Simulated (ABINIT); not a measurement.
**Phonon calculation, with input and output: NiH (part 1 of 3)**

- system: NiH (2 atoms in the cell)
- method: Kohn-Sham DFT of a periodic cell, PBE, DFT+U, JTH PAW PBE v2.0, spin-polarised (ABINIT 10.8.3)

The structure derives from a Materials Project entry.

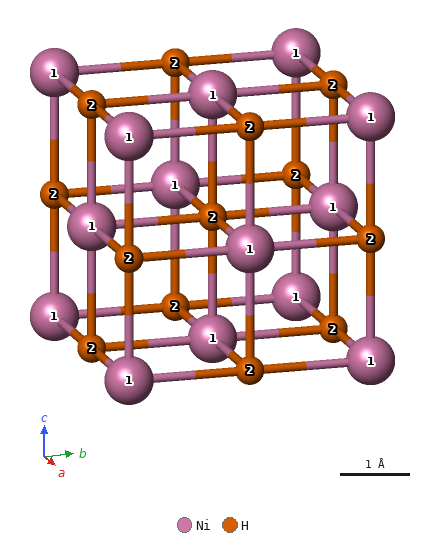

Figure 1. The structure (ball-and-stick view of the cell 4 times as large as that of the calculation, set on its symmetry axes, seen slightly off an axis; atoms are numbered from 1 in the order of the input).

**Input**
```
ndtset 2

pp_dirpath "./"
pseudos "Ni.GGA_PBE-JTH.xml, H.GGA_PBE-JTH.xml"

acell 2.6002738124 2.6002738124 2.6002738124 Angstrom
rprim
     0.0000000000     0.7071067812     0.7071067812
     0.7071067812     0.0000000000     0.7071067812
     0.7071067812     0.7071067812     0.0000000000
ntypat 2
znucl 28 1
natom 2
typat 1 2
xred
            0.0            0.0            0.0
            1/2            1/2            1/2

ecut 30.0
pawecutdg 52.0

ngkpt 8 8 8
nshiftk 1
shiftk 0.0 0.0 0.0

ixc 11

nband 17
occopt 3
tsmear 0.00183747

nsppol 2
spinat
     0.0000000000     0.0000000000     1.0000000000
     0.0000000000     0.0000000000     0.0000000000

usepawu 1
lpawu 2 -1
upawu 5.3 0.0 eV
jpawu 0.7 0.0 eV
dmatpuopt 2

nstep 80

prteig 0
prtebands 0
prtwf 0
prtden 0
prtpot 0

kptopt1 1
tolvrs1 1.0e-15
prtwf1 1
tolwfr1 1.0e-17
nbdbuf1 3

rfphon2 1
rfatpol2 1 2
rfdir2 1 1 1
getwfk2 1
kptopt2 2
nqpt2 1
qpt2 0.0 0.0 0.0
tolvrs2 1.0e-10
```

**File mrgddb.in**
```
merged_DDB
NiH
2
runo_DS1_DDB
runo_DS2_DDB
```

**File anaddb.abi**
```
ddb_filepath "merged_DDB"
output_file "anaddb.abo"
outdata_prefix "ana"
asr 2
chneut 0
dipdip 0
dieflag 0
enunit 0
eivec 1
nph1l 1
qph1l 0.0 0.0 0.0 1.0
```

Hardware: 1 thread of Arm Neoverse V1, 24 GiB of memory available, shared host.

Launched with:
```bash
abinit run.abi > log 2>&1
mrgddb < mrgddb.in > mrgddb.log 2>&1
anaddb anaddb.abi > anaddb.log 2>&1
```

**Output**
```
.Version 10.8.3 of ABINIT
 DATASET    1 : space group Fm -3 m (#225); Bravais cF (face-center cubic)
================================================================================
 Values of the parameters that define the memory need for DATASET  1.
     intxc =       0    ionmov =       0      iscf =      17    lmnmax =      18
     lnmax =       6     mgfft =      27  mpssoang =       3    mqgrid =    3001
     natom =       2  nloc_mem =       2    nspden =       2   nspinor =       1
    nsppol =       2      nsym =      48    n1xccc =       1    ntypat =       2
    occopt =       3   xclevel =       2
       mpw =         684          nfft =       19683          nkpt =          29
 PAW method is used; the additional fine FFT grid is defined by:
   mgfftf=        32    nfftf =     32768
================================================================================
================================================================================

 DATASET    2 : space group Fm -3 m (#225); Bravais cF (face-center cubic)
================================================================================
 Values of the parameters that define the memory need for DATASET  2 (RF).
     intxc =       0      iscf =       7    lmnmax =      18     lnmax =       6
     mgfft =      27  mpssoang =       3    mqgrid =    3001     natom =       2
  nloc_mem =       2    nspden =       2   nspinor =       1    nsppol =       2
      nsym =      48    n1xccc =       1    ntypat =       2    occopt =       3
   xclevel =       2
      nfft =       19683          nkpt =         260
================================================================================
================================================================================

--------------------------------------------------------------------------------
------------- Echo of variables that govern the present computation ------------
--------------------------------------------------------------------------------
 -outvars: echo values of preprocessed input variables --------
            acell      4.9138053578E+00  4.9138053578E+00  4.9138053578E+00 Bohr
              amu      5.86900000E+01  1.00794000E+00
             ecut      3.00000000E+01 Hartree
           getwfk1          0
           getwfk2          1
             iscf1         17
             iscf2          7
                       outvar_i_n : Printing only first  50 k-points.
              ixc          11
           jdtset        1    2
            jpawu      2.57245255E-02  0.00000000E+00 Hartree
                       outvar_i_n : Printing only first  50 k-points.
           kptopt1          1
           kptopt2          2
         kptrlatt        8    0    0      0    8    0      0    0    8
          kptrlen      3.93104429E+01
            lpawu           2      -1
            natom           2
            nband1         17
            nband2         17
           nbdbuf1          3
           nbdbuf2          2
           ndtset           2
            ngfft          27      27      27
          ngfftdg          32      32      32
             nkpt1         29
             nkpt2        260
             nqpt1          0
             nqpt2          1
           nspden           2
           nsppol           2
            nstep          80
             nsym          48
           ntypat           2
                       prtocc : prtvol=0, do not print more k-points.
                       1.000000  1.000000  1.000000  1.000000  1.000000  1.000000
                       1.000000  1.000000  1.000000  1.000000  0.000000  0.000000
                       0.000000  0.000000  0.000000  0.000000  0.000000
                       1.000000  1.000000  1.000000  1.000000  1.000000  1.000000
                       1.000000  1.000000  1.000000  1.000000  0.000000  0.000000
                       0.000000  0.000000  0.000000  0.000000  0.000000
                       1.000000  1.000000  1.000000  1.000000  1.000000  1.000000
                       1.000000  1.000000  1.000000  1.000000  0.000000  0.000000
                       0.000000  0.000000  0.000000  0.000000  0.000000
                       1.000000  1.000000  1.000000  1.000000  1.000000  1.000000
                       1.000000  1.000000  1.000000  1.000000  0.000000  0.000000
                       0.000000  0.000000  0.000000  0.000000  0.000000
                       1.000000  1.000000  1.000000  1.000000  1.000000  1.000000
                       1.000000  1.000000  1.000000  1.000000  0.000000  0.000000
                       0.000000  0.000000  0.000000  0.000000  0.000000
                       1.000000  1.000000  1.000000  1.000000  1.000000  1.000000
                       1.000000  1.000000  1.000000  1.000000  0.000000  0.000000
                       0.000000  0.000000  0.000000  0.000000  0.000000
                       1.000000  1.000000  1.000000  1.000000  1.000000  1.000000
                       1.000000  1.000000  1.000000  1.000000  0.000000  0.000000
                       0.000000  0.000000  0.000000  0.000000  0.000000
                       1.000000  1.000000  1.000000  1.000000  1.000000  1.000000
                       1.000000  1.000000  1.000000  1.000000  0.000000  0.000000
                       0.000000  0.000000  0.000000  0.000000  0.000000
                       1.000000  1.000000  1.000000  1.000000  1.000000  1.000000
                       1.000000  1.000000  1.000000  1.000000  0.000000  0.000000
                       0.000000  0.000000  0.000000  0.000000  0.000000
                       1.000000  1.000000  1.000000  1.000000  1.000000  1.000000
                       1.000000  1.000000  1.000000  1.000000  0.000000  0.000000
                       0.000000  0.000000  0.000000  0.000000  0.000000
                       1.000000  1.000000  1.000000  1.000000  1.000000  1.000000
                       1.000000  1.000000  1.000000  1.000000  0.000000  0.000000
                       0.000000  0.000000  0.000000  0.000000  0.000000
                       1.000000  1.000000  1.000000  1.000000  1.000000  1.000000
                       1.000000  1.000000  1.000000  1.000000  0.000000  0.000000
                       0.000000  0.000000  0.000000  0.000000  0.000000
                       1.000000  1.000000  1.000000  1.000000  1.000000  1.000000
                       1.000000  1.000000  1.000000  1.000000  0.000000  0.000000
                       0.000000  0.000000  0.000000  0.000000  0.000000
                       1.000000  1.000000  1.000000  1.000000  1.000000  1.000000
                       1.000000  1.000000  1.000000  1.000000  0.000000  0.000000
                       0.000000  0.000000  0.000000  0.000000  0.000000
                       1.000000  1.000000  1.000000  1.000000  1.000000  1.000000
                       1.000000  1.000000  1.000000  1.000000  0.000000  0.000000
                       0.000000  0.000000  0.000000  0.000000  0.000000
                       1.000000  1.000000  1.000000  1.000000  1.000000  1.000000
                       1.000000  1.000000  1.000000  1.000000  0.000000  0.000000
                       0.000000  0.000000  0.000000  0.000000  0.000000
                       1.000000  1.000000  1.000000  1.000000  1.000000  1.000000
                       1.000000  1.000000  1.000000  1.000000  0.000000  0.000000
                       0.000000  0.000000  0.000000  0.000000  0.000000
                       1.000000  1.000000  1.000000  1.000000  1.000000  1.000000
                       1.000000  1.000000  1.000000  1.000000  0.000000  0.000000
                       0.000000  0.000000  0.000000  0.000000  0.000000
                       1.000000  1.000000  1.000000  1.000000  1.000000  1.000000
                       1.000000  1.000000  1.000000  1.000000  0.000000  0.000000
                       0.000000  0.000000  0.000000  0.000000  0.000000
                       1.000000  1.000000  1.000000  1.000000  1.000000  1.000000
                       1.000000  1.000000  1.000000  1.000000  0.000000  0.000000
                       0.000000  0.000000  0.000000  0.000000  0.000000
                       1.000000  1.000000  1.000000  1.000000  1.000000  1.000000
                       1.000000  1.000000  1.000000  1.000000  0.000000  0.000000
                       0.000000  0.000000  0.000000  0.000000  0.000000
                       1.000000  1.000000  1.000000  1.000000  1.000000  1.000000
                       1.000000  1.000000  1.000000  1.000000  0.000000  0.000000
                       0.000000  0.000000  0.000000  0.000000  0.000000
                       1.000000  1.000000  1.000000  1.000000  1.000000  1.000000
                       1.000000  1.000000  1.000000  1.000000  0.000000  0.000000
                       0.000000  0.000000  0.000000  0.000000  0.000000
                       1.000000  1.000000  1.000000  1.000000  1.000000  1.000000
                       1.000000  1.000000  1.000000  1.000000  0.000000  0.000000
                       0.000000  0.000000  0.000000  0.000000  0.000000
                       1.000000  1.000000  1.000000  1.000000  1.000000  1.000000
                       1.000000  1.000000  1.000000  1.000000  0.000000  0.000000
                       0.000000  0.000000  0.000000  0.000000  0.000000
                       1.000000  1.000000  1.000000  1.000000  1.000000  1.000000
                       1.000000  1.000000  1.000000  1.000000  0.000000  0.000000
                       0.000000  0.000000  0.000000  0.000000  0.000000
                       1.000000  1.000000  1.000000  1.000000  1.000000  1.000000
                       1.000000  1.000000  1.000000  1.000000  0.000000  0.000000
                       0.000000  0.000000  0.000000  0.000000  0.000000
                       1.000000  1.000000  1.000000  1.000000  1.000000  1.000000
                       1.000000  1.000000  1.000000  1.000000  0.000000  0.000000
                       0.000000  0.000000  0.000000  0.000000  0.000000
                       1.000000  1.000000  1.000000  1.000000  1.000000  1.000000
                       1.000000  1.000000  1.000000  1.000000  0.000000  0.000000
                       0.000000  0.000000  0.000000  0.000000  0.000000
                       1.000000  1.000000  1.000000  1.000000  1.000000  1.000000
                       1.000000  1.000000  1.000000  1.000000  0.000000  0.000000
                       0.000000  0.000000  0.000000  0.000000  0.000000
                       1.000000  1.000000  1.000000  1.000000  1.000000  1.000000
                       1.000000  1.000000  1.000000  1.000000  0.000000  0.000000
                       0.000000  0.000000  0.000000  0.000000  0.000000
                       1.000000  1.000000  1.000000  1.000000  1.000000  1.000000
                       1.000000  1.000000  1.000000  1.000000  0.000000  0.000000
                       0.000000  0.000000  0.000000  0.000000  0.000000
                       1.000000  1.000000  1.000000  1.000000  1.000000  1.000000
                       1.000000  1.000000  1.000000  1.000000  0.000000  0.000000
                       0.000000  0.000000  0.000000  0.000000  0.000000
                       1.000000  1.000000  1.000000  1.000000  1.000000  1.000000
                       1.000000  1.000000  1.000000  1.000000  0.000000  0.000000
                       0.000000  0.000000  0.000000  0.000000  0.000000
                       1.000000  1.000000  1.000000  1.000000  1.000000  1.000000
                       1.000000  1.000000  1.000000  1.000000  0.000000  0.000000
                       0.000000  0.000000  0.000000  0.000000  0.000000
                       1.000000  1.000000  1.000000  1.000000  1.000000  1.000000
                       1.000000  1.000000  1.000000  1.000000  0.000000  0.000000
                       0.000000  0.000000  0.000000  0.000000  0.000000
                       1.000000  1.000000  1.000000  1.000000  1.000000  1.000000
                       1.000000  1.000000  1.000000  1.000000  0.000000  0.000000
                       0.000000  0.000000  0.000000  0.000000  0.000000
                       1.000000  1.000000  1.000000  1.000000  1.000000  1.000000
                       1.000000  1.000000  1.000000  1.000000  0.000000  0.000000
                       0.000000  0.000000  0.000000  0.000000  0.000000
                       1.000000  1.000000  1.000000  1.000000  1.000000  1.000000
                       1.000000  1.000000  1.000000  1.000000  0.000000  0.000000
                       0.000000  0.000000  0.000000  0.000000  0.000000
                       1.000000  1.000000  1.000000  1.000000  1.000000  1.000000
                       1.000000  1.000000  1.000000  1.000000  0.000000  0.000000
                       0.000000  0.000000  0.000000  0.000000  0.000000
                       1.000000  1.000000  1.000000  1.000000  1.000000  1.000000
                       1.000000  1.000000  1.000000  1.000000  0.000000  0.000000
                       0.000000  0.000000  0.000000  0.000000  0.000000
                       1.000000  1.000000  1.000000  1.000000  1.000000  1.000000
                       1.000000  1.000000  1.000000  1.000000  0.000000  0.000000
                       0.000000  0.000000  0.000000  0.000000  0.000000
                       1.000000  1.000000  1.000000  1.000000  1.000000  1.000000
                       1.000000  1.000000  1.000000  1.000000  0.000000  0.000000
                       0.000000  0.000000  0.000000  0.000000  0.000000
```

Cost: the PBE+U phonon run behind this needed 4.7 min (wall time) on one thread of Arm Neoverse V1. The machine was shared with other jobs.
